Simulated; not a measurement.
# Single-point calculation, with input and output: Ag

The run: single-point calculation of Ag (1 atom in the cell). Method and program: DFT, PBEsol, plane waves, PAW, no spin polarisation.

The structure derives from an entry of the Crystallography Open Database. Some settings of this run were made unusual or wrong on purpose.

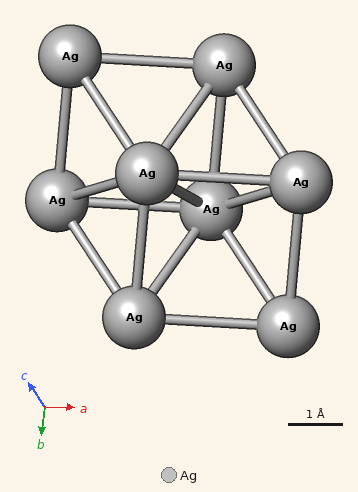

Fig. 1: The input geometry (ball-and-stick view of the reduced cell, seen at an oblique angle). Near neighbours in the crystal (not all of them lie inside the picture): Ag has 12 Ag at 2.89 to 2.93 Å.

### Input file
```yaml
crystal:
  lattice:
    - [0.0, 2.0431, 2.0941775]
    - [2.0431, 0.0, 2.0941775]
    - [2.0431, 2.0431, 0.0]
  atoms:
    - { symbol: Ag, position: [0.0, 0.0, 0.0] }
basis:
  ecutwfc: 420
kpoints:
  mp_grid: { grid: [20, 20, 20] }
hamiltonian:
  xc: pbesol
scf:
  occupations: { method: gaussian, width: 2.0 }
  max_iter: 80
output:
  forces: true
  eigenvalues: true
  stress: true
```

Run on 1 thread of AMD EPYC (Zen 4), 32 GiB of memory available, shared host.

Launched with:
```bash
dft run input.yaml --threads 1 --pin off --max-ram 2560MiB --backend cpu --events-out ev --progress --plain --runs-dir out
```

### Output
```
band count auto-derived: 16 (N_el = 19.0; filled up to band 10; 14 by the electrons, moments and atoms)
Engine: dft, x86_64-unknown-linux-gnu
Pseudopotentials: kind: paw
Pseudopotential: Ag, paw, valence charge 19, recommended cutoff 420 eV (normal), Ag.paw
Functional definition: PBEsol
  exchange = pbesol_x
  correlation = pbesol_c
Crystal: 1 atoms, lattice volume = 17.483 Å³
Basis set: ecut = 420 eV, 331 PW (Γ), exchange–correlation on 40×40×40 points (8 copies of the dense FFT grid, shifted against one another)
Bands: 16, of which v1, the nominal top of the filled ones, is band 10 counted from 1 (9 counted from 0)
Symmetry: 16 space group operations
Space group: I4/mmm (ITA 139), of the structure as read, at distance tolerance 2.6e-5 Å
k-points: 641 of 8000
Non-local potential: Ag, projectors of the file, l = 0: 3, l = 1: 2, l = 2: 2, l = 3: 1
PAW form: soft (Blöchl's): semilocal exchange-correlation on the pseudo side does not see the compensation charge
PAW frozen core: Ag, regenerated for the run's functional, and the local potential with it (the file was generated under x = pbe(κ = 0.804, μ = 0.2195149727645171), c = pbe(β = 0.06672455060314922))
PAW one-centre angular grid: Ag, 590 points (default); XC on 64 Gauss nodes
Initial density: superposition of atomic densities (neutral atoms: chi_scale 0, normalization atom), corrected by the library's trained network
Initial wavefunctions: pseudopotential atomic-orbital guess
Functional: x = pbesol(κ = 0.804, μ = 0.12345679012345678), c = pbesol(β = 0.046)
SCF iter   1: F=—  HF=-7522.523415 eV  |F-HF|=—  |Δ(HF+E_count)|=         —  Δρ=1.51e-2  dr2=4.00e-2  ethr=1.77e-3  ⟨swp⟩=4.4  Hψ=45559  notcnv=0
preconditioner: auto → none  [metal: Δε(μ)=0.029 eV  Ē_g=19.505 eV  σ=2.000 eV  W_gap=0.01  n_scr=8 (ndim 8)  ℏωp=29.5 eV  f_vac=0.000  D(μ)=0.33/eV (n_scr^D=0)  sad-step TF]
SCF iter   2: F=—  HF=-7522.513016 eV  |F-HF|=—  |Δ(HF+E_count)|=   1.04e-2  Δρ=4.24e-3  dr2=3.27e-3  ethr=2.10e-4  ⟨swp⟩=1.0  Hψ=15434  notcnv=0
SCF iter   3: F=—  HF=-7522.512041 eV  |F-HF|=—  |Δ(HF+E_count)|=   9.75e-4  Δρ=1.32e-3  dr2=1.10e-4  ethr=1.72e-5  ⟨swp⟩=1.9  Hψ=12533  notcnv=0
SCF iter   4: F=—  HF=-7522.512034 eV  |F-HF|=—  |Δ(HF+E_count)|=   6.70e-6  Δρ=1.71e-4  dr2=2.44e-6  ethr=5.80e-7  ⟨swp⟩=2.7  Hψ=15877  notcnv=0
SCF iter   5: F=—  HF=-7522.512031 eV  |F-HF|=—  |Δ(HF+E_count)|=   2.81e-6  Δρ=1.41e-5  dr2=2.11e-8  ethr=1.29e-8  ⟨swp⟩=2.0  Hψ=15064  notcnv=0
SCF iter   6: F=-7522.512031 eV  HF=-7522.512031 eV  |F-HF|=2.19e-10  |Δ(HF+E_count)|=   1.36e-9  Δρ=1.59e-6  dr2=2.99e-10  ethr=1.11e-10  ⟨swp⟩=3.6  Hψ=35552  notcnv=0
SCF 1 converged in 6 iterations: F = -7522.512031 eV  dr2 = 2.99e-10
  greatest PAW one-centre occupation: 1.001 electrons in one spin orbital (limit 2), on the Ag atom at site 0 (counted from 0), in its partial waves of l = 0
SCF converged after 6 iterations
Free energy (F): -7522.512031 eV
Harris-Foulkes:  -7522.512031 eV  (|F-HF|=2.19e-10)
Internal energy: -7521.877888 eV  (E = F + TS)
E sigma→0 (E₀):  -7522.194960 eV
Entropy (-TS):   -0.634143 eV (-634.143 meV/atom)
Fermi energy:    16.687791 eV
--- Per-component energies (eV) ---
  E_band       = -247.028904
  E_kinetic    = 526.506953
  E_local      = -2230.939620  (includes V_loc(G=0)·N_el)
  E_nonlocal   = 82.431962
  E_hartree    = 1009.750388
  E_xc         = -183.368945
  E_vxc        = -233.946956  (∫ρ·V_xc dr)
  E_paw        = -3834.195106  (= ΣΔE_a)
  E_vpaw       = -410.583410  (= ΣTr[D̂ρ^β])
  E_aug_tail   = 0.000308  (compensation charges beyond the density's cutoff)
  E_ewald      = -2892.386567
  E_core_change = 0.322739  (= ΣΔE_core)
  E_smearing   = -0.634143  (= −TS)
  E_closure    = -0.000000  (closes the sum)
  Σ components = -7522.512031   (vs F -7522.512031, Δ=0.00e0)
--- Forces (eV/Å), atoms counted from 1 ---
  atom   1  Ag     0.00000000     0.00000000    -0.00000000
  max |Σ_I F_I| component: 1.23e-31 eV/Å
--- Stress (GPa, compression-positive) ---
       -3.056401       0.000000       0.000000
        0.000000      -3.056401       0.000000
        0.000000       0.000000      -3.877389
  P = ⅓ Tr σ = -3.3301 GPa (-33.301 kbar)
--- Band table (eV; the first three rows and the last of 641) ---
  k-point 0: bands = ["-75.2760", "-38.6920", "-38.6917", "-38.6917", "8.9391", "11.7798", "11.9339", "11.9339", "12.8011", "12.9590", "32.3965", "35.6222", "35.9285", "35.9285", "40.7310", "41.3582"]
  k-point 1: bands = ["-75.2757", "-38.6954", "-38.6925", "-38.6921", "9.0162", "11.7878", "11.9295", "11.9550", "12.7946", "12.9491", "32.4106", "35.1253", "35.7752", "35.9569", "40.7237", "41.3008"]
  k-point 2: bands = ["-75.2746", "-38.7061", "-38.6943", "-38.6936", "9.2411", "11.7872", "11.9428", "12.0121", "12.7827", "12.9257", "32.2668", "33.8811", "35.8306", "36.0278", "39.9383", "41.0420"]
  k-point 640: bands = ["-75.2571", "-38.8306", "-38.7444", "-38.7444", "10.3019", "10.4302", "13.6237", "13.8370", "13.8370", "17.8855", "22.7032", "27.3531", "27.3531", "33.6299", "33.7590", "45.4214"]
```

### What the run reported

- outcome: converged
- space group (tolerance 0.01 Å): I4/mmm (139)
- electrons treated: 19
- free energy: −7522.5120 eV
- Fermi energy: 16.688 eV
- gap on the k-point mesh: none (metallic)
- pressure: −3.33 GPa
- largest force (length of the vector): under 0.001 eV/Å
- wall time: 4.1 s
- peak memory: 0.48 GiB

### Diagnosis

A setting was made wrong on purpose: a smearing of electronvolts (`scf.occupations`). So wide a smearing fills empty bands and washes out gaps and moments. The run converged all the same; its numbers are those of the faulty input and shouldn't be used.
